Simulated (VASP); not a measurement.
## Run report: Ca, single-point calculation at one volume of an equation of state

Ca (2 atoms in the cell), computed with Kohn-Sham DFT of a periodic cell, PBE, VASP PAW PBE potentials, recommended, no spin polarisation (VASP 6.6.1).

The structure derives from an entry of the Crystallography Open Database. Its volume is 1.03 times that of the source entry. It belongs to a series of runs on one base structure; here: grid = ENCUT=460 k=8x8x5 ISMEAR=1 SIGMA=0.1 PREC=Accurate EDIFF=1e-06 LREAL=False ADDGRID=False LASPH=True; volume scaled by 1.03.

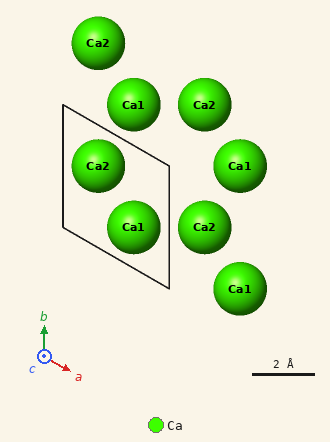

Fig. 1: The input geometry (spheres-only view of the cell of the calculation, repeated 2 × 2 × 1, along the c axis; atoms are numbered from 1 in the order of the input).

INCAR:
```
SYSTEM = Ca
ADDGRID  = .False.      
ALGO     = Normal         ! electronic algorithm
EDIFF    = 1E-6           ! SCF threshold, eV
ENCUT    = 460            ! plane-wave cutoff, eV
GGA      = PE             ! functional
ISIF     = 2              ! what is computed and relaxed
ISMEAR   = 1              ! smearing method
LASPH    = .True.         ! aspherical terms in the spheres
LCHARG   = .False.        ! write CHGCAR
LREAL    = .False.        ! projectors in reciprocal space
LWAVE    = .False.        ! write WAVECAR
NELM     = 100            ! most SCF steps
PREC     = Accurate       ! precision mode
SIGMA    = 0.1            ! smearing width, eV
```

KPOINTS:
```
k-points
0
Gamma
  8 8 5
  0 0 0
```

POSCAR:
```
Ca
1.0
    4.0194085035      0.0000000000      0.0000000000
   -2.0097042518      3.4809098723      0.0000000000
    0.0000000000      0.0000000000      6.5845586540
Ca
2
Direct
    0.6666666667      0.3333333333      0.7500000000
    0.3333333333      0.6666666667      0.2500000000
```

Run on 1 thread of Intel Xeon (Granite Rapids), 160 GiB of memory available, shared host.

Launch command:
```bash
cat potpaw_PBE.64/Ca_sv/POTCAR > POTCAR
mpirun -np 1 vasp_std > vasp.out
```

OSZICAR:
```
N       E                     dE             d eps       ncg     rms          rms(c)
DAV:   1     0.157965248952E+03    0.15797E+03   -0.98538E+03   864   0.117E+03
DAV:   2     0.489715287561E+01   -0.15307E+03   -0.15147E+03   966   0.343E+02
DAV:   3    -0.352864711930E+01   -0.84258E+01   -0.82303E+01  1674   0.581E+01
DAV:   4    -0.383066342354E+01   -0.30202E+00   -0.30180E+00  1104   0.109E+01
DAV:   5    -0.384088719210E+01   -0.10224E-01   -0.10197E-01  1386   0.156E+00    0.316E+00
DAV:   6    -0.383262945255E+01    0.82577E-02   -0.24898E-02  1128   0.174E+00    0.192E+00
DAV:   7    -0.383191223370E+01    0.71722E-03   -0.32994E-02  1050   0.229E+00    0.125E-01
DAV:   8    -0.383119433409E+01    0.71790E-03   -0.31755E-03  1092   0.565E-01    0.274E-02
DAV:   9    -0.383124100306E+01   -0.46669E-04   -0.34372E-04  1584   0.900E-02    0.159E-02
DAV:  10    -0.383124456525E+01   -0.35622E-05   -0.52947E-05  1098   0.769E-02    0.113E-02
DAV:  11    -0.383124184648E+01    0.27188E-05   -0.45877E-06  1134   0.257E-02    0.391E-03
DAV:  12    -0.383124179727E+01    0.49215E-07   -0.20556E-07   786   0.408E-03
   1 F= -.38312418E+01 E0= -.38316838E+01  d E =0.132592E-02
```

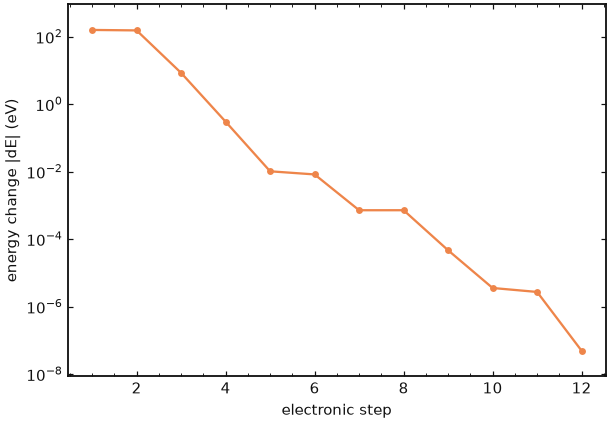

Fig. 2: Convergence of the self-consistent field: energy change |dE| against the electronic step. It takes 12 electronic steps.

Parts of OUTCAR:
```
SYSTEM = Ca
   EDIFF = 1E-6
   ENCUT = 460
   GGA = PE
   ISIF = 2
   ISMEAR = 1
   LASPH = .True.
   LREAL = .False.
   NELM = 100
   PREC = Accurate

 Found     30 irreducible k-points:

 Following reciprocal coordinates:
            Coordinates               Weight
  0.000000  0.000000  0.000000      1.000000
  0.125000  0.000000  0.000000      6.000000
  0.250000  0.000000  0.000000      6.000000
  0.375000 -0.000000  0.000000      6.000000
  0.500000  0.000000  0.000000      3.000000
  0.125000  0.125000  0.000000      6.000000
   k-points           NKPTS =     30   k-points in BZ     NKDIM =     30   number of bands    NBANDS=     14
   number of dos      NEDOS =    301   number of ions     NIONS =      2
   total plane-waves  NPLWV =  37632
   dimension x,y,z NGX =    28 NGY =   28 NGZ =   48
   dimension x,y,z NGXF=    56 NGYF=   56 NGZF=   96
   ions per type =               2
   NGX,Y,Z   is equivalent  to a cutoff of  11.58, 11.58, 12.12 a.u.
   NGXF,Y,Z  is equivalent  to a cutoff of  23.16, 23.16, 24.24 a.u.
 SYSTEM =  Ca
   PREC   = accura    normal or accurate (medium, high low for compatibility)
   ISTART =      0    job   : 0-new  1-cont  2-samecut
   ICHARG =      2    charge: 1-file 2-atom 10-const
   ISPIN  =      1    spin polarized calculation?
   LNONCOLLINEAR =      F non collinear calculations
   LSORBIT =      F    spin-orbit coupling
   LASPH  =      T    aspherical Exc in radial PAW
   ENCUT  =  460.0 eV  33.81 Ry    5.81 a.u.   7.03  7.03 11.51*2*pi/ulx,y,z
   NELM   =    100;   NELMIN=  2; NELMDL= -5     # of ELM steps
   EDIFF  = 0.1E-05   stopping-criterion for ELM
   LREAL  =      F    real-space projection
   EDIFFG = 0.1E-04   stopping-criterion for IOM
   NSW    =      0    number of steps for IOM
   IBRION =     -1    ionic relax: 0-MD 1-quasi-New 2-CG
   NFREE  =      0    steps in history (QN), initial steepest desc. (CG)
   ISIF   =      2    stress and relaxation
   ISYM   =      2    0-nonsym 1-usesym 2-fastsym
   POTIM  = 0.5000    time-step for ionic-motion
   TEBEG  =    0.0;   TEEND  =   0.0 temperature during run
   PSTRESS=    0.0 pullay stress
   NELECT =      20.0000    total number of electrons
   NUPDOWN=      -1.0000    fix difference up-down
   EMIN   =  10.00;   EMAX   =-10.00  energy-range for DOS
   EFERMI =   0.00;   METHOD = LEGACY
   ISMEAR =     1;   SIGMA  =   0.10  broadening in eV -4-tet -1-fermi 0-gaus
   EFERMI_NEDOS =   21; number of points for ismear=-14 and -15
   IALGO  =     38    algorithm
   IMIX   =      4    mixing-type and parameters
     AMIX     =   0.40;   BMIX     =  1.00
     AMIX_MAG =   1.60;   BMIX_MAG =  1.00
  volume/ion in A,a.u.               =      46.06       310.85
  Fermi-wavevector in a.u.,A,eV,Ry     =   0.983915  1.859330 13.171650  0.968089
  Thomas-Fermi vector in A             =   2.115109
   LORBIT       =      0    0 simple, 1 ext, 2 COOP (PROOUT), +10 PAW based schemes
   GGA     = PE    functional components
   LHFCALC =     F    Hartree Fock is set to
   AEXX    =    0.0000 exact exchange contribution
   IVDW    =     0    specifies the selected vdW correction
   LEPSILON=     F    determine dielectric tensor
   LRPA    =     F    only Hartree local field effects (RPA)
 non-spin polarized calculation
 Methfessel and Paxton  Order N= 1 SIGMA  =   0.10
  energy-cutoff  :      460.00
  volume of cell :       92.13
 maximum number of plane-waves:      2074
   NGX = 15   NGY = 15   NGZ = 23

 number of electron      20.0000004 magnetization

 Free energy of the ion-electron system (eV)
  ---------------------------------------------------
  ext. energy  EPLUGINS =         0.00000000
  ---------------------------------------------------
  free energy    TOTEN  =        -3.83124180 eV

  energy without entropy =       -3.83256771  energy(sigma->0) =       -3.83168377

 E-fermi :   1.7023     XC(G=0):  -7.4699     alpha+bet : -6.4949

 val. band max:        1.7015458947   @ k =   0.5000   0.0000   0.4000
 cond. band min:       1.7105776511   @ k =   0.2500   0.1250   0.0000
 fundamental gap:      0.0090317564
 Fermi energy:         1.7023483804

 k-point     1 :       0.0000    0.0000    0.0000
  band No.  band energies     occupation
      1     -40.5938      2.00000
      2     -40.5851      2.00000
      3     -21.6108      2.00000
      4     -21.5357      2.00000
      5     -21.5357      2.00000
      6     -21.5218      2.00000
      7     -21.5218      2.00000
      8     -21.5123      2.00000
      9      -2.2454      2.00000
     10       0.6513      2.00000
     11       1.4001      2.00016
     12       3.8166      0.00000
     13       3.8305      0.00000
     14       3.8305      0.00000

 k-point     2 :       0.1250    0.0000    0.0000
  band No.  band energies     occupation
      1     -40.5926      2.00000
      2     -40.5845      2.00000
      3     -21.6059      2.00000
      4     -21.5468      2.00000
      5     -21.5392      2.00000
      6     -21.5333      2.00000
      7     -21.5238      2.00000
      8     -21.5142      2.00000
      9      -2.0251      2.00000
     10       0.8673      2.00000
     11       1.4383      2.00121
     12       3.4323     -0.00000
     13       3.8747      0.00000
     14       3.9918      0.00000

 k-point     3 :       0.2500    0.0000    0.0000
  band No.  band energies     occupation
      1     -40.5897      2.00000
      2     -40.5832      2.00000
      3     -21.5931      2.00000
      4     -21.5737      2.00000
      5     -21.5604      2.00000
      6     -21.5474      2.00000
      7     -21.5288      2.00000
      8     -21.5200      2.00000
      9      -1.3898      2.00000
     10       1.4288      2.00076
     11       1.5647      2.06520
     12       2.7714     -0.00000
     13       3.4546     -0.00000
     14       3.7421      0.00000

 k-point     4 :       0.3750   -0.0000    0.0000
  band No.  band energies     occupation
      1     -40.5865      2.00000
      2     -40.5822      2.00000
      3     -21.6010      2.00000
      4     -21.5868      2.00000
      5     -21.5769      2.00000
      6     -21.5553      2.00000
      7     -21.5340      2.00000
      8     -21.5291      2.00000
      9      -0.4234      2.00000
     10       1.7789      0.03861
     11       1.8856     -0.02644
     12       1.9541     -0.00214
     13       3.2205     -0.00000
     14       3.3243     -0.00000

 k-point     5 :       0.5000    0.0000    0.0000
  band No.  band energies     occupation
      1     -40.5849      2.00000
      2     -40.5820      2.00000
      3     -21.6123      2.00000
      4     -21.5976      2.00000
      5     -21.5675      2.00000
      6     -21.5585      2.00000
      7     -21.5362      2.00000
      8     -21.5356      2.00000
      9       0.5528      2.00000
     10       0.9561      2.00000
     11       1.9312     -0.00566
     12       2.0665     -0.00000
     13       2.9500     -0.00000
     14       3.4549     -0.00000

 k-point     6 :       0.1250    0.1250    0.0000
  band No.  band energies     occupation
      1     -40.5906      2.00000
      2     -40.5836      2.00000
      3     -21.5970      2.00000
      4     -21.5627      2.00000
      5     -21.5565      2.00000
      6     -21.5419      2.00000
      7     -21.5295      2.00000
      8     -21.5181      2.00000
      9      -1.5967      2.00000
     10       1.2615      2.00000
     11       1.5228      2.02925
     12       2.9981     -0.00000
     13       3.5434     -0.00000
     14       3.9057      0.00000

 [... further k-points ...]

------------------------ aborting loop because EDIFF is reached ----------------------------------------

  FORCE on cell =-STRESS in cart. coord.  units (eV):
  Direction    XX          YY          ZZ          XY          YZ          ZX
  --------------------------------------------------------------------------------------
  -------------------------------------------------------------------------------------
  Total       -0.7473234     -0.7473234     -0.6584653      0.0000000     -0.0000000      0.0000000
  in kB      -12.9968341    -12.9968341    -11.4514875      0.0000000     -0.0000000      0.0000000
  external PRESSURE =     -12.4817185 kB  Pullay stress =       0.0000000 kB

 VOLUME and BASIS-vectors are now :
 -----------------------------------------------------------------------------
  energy-cutoff  :      460.00
  volume of cell :       92.13
      direct lattice vectors                 reciprocal lattice vectors
     4.019408504  0.000000000  0.000000000     0.248792826  0.143640605  0.000000000
    -2.009704252  3.480909872  0.000000000     0.000000000  0.287281210  0.000000000
     0.000000000  0.000000000  6.584558654     0.000000000  0.000000000  0.151870467

 POSITION                                       TOTAL-FORCE (eV/Angst)
 -----------------------------------------------------------------------------------
      2.00970      1.16030      4.93842         0.000000     -0.000000      0.000000
     -0.00000      2.32061      1.64614        -0.000000      0.000000      0.000000
 -----------------------------------------------------------------------------------
    total drift:                                0.000000     -0.000000      0.000000

  FREE ENERGIE OF THE ION-ELECTRON SYSTEM (eV)
  ---------------------------------------------------
  free  energy   TOTEN  =        -3.8312417973 eV

  energy  without entropy=       -3.8325677135  energy(sigma->0) =       -3.83168377
```

CONTCAR:
```
Ca
   1.00000000000000
     4.0194085035000002    0.0000000000000000    0.0000000000000000
    -2.0097042518000001    3.4809098722999998    0.0000000000000000
     0.0000000000000000    0.0000000000000000    6.5845586540000003
  Ca
     2
Direct
     0.6666666667000030    0.3333333332999970    0.7500000000000000
     0.3333333332999970    0.6666666667000030    0.2500000000000000

  0.00000000E+00  0.00000000E+00  0.00000000E+00
  0.00000000E+00  0.00000000E+00  0.00000000E+00
```

Summary:

```tsv
quantity	value
outcome	converged
space group (tolerance 0.01 Å)	P6₃/mmc (194)
electrons treated	20
free energy	−3.8312 eV
Fermi energy	1.702 eV
gap on the k-point mesh	none (metallic)
pressure	−1.25 GPa
largest force (length of the vector)	under 0.001 eV/Å
wall time	13 s
peak memory	0.18 GiB
```

Notes:

Settings chosen away from the usual ones: grid = ENCUT=460 k=8x8x5 ISMEAR=1 SIGMA=0.1 PREC=Accurate EDIFF=1e-06 LREAL=False ADDGRID=False LASPH=True; volume scaled by 1.03. The settings depart from the standard set-up of this series, which can bear on the numbers.
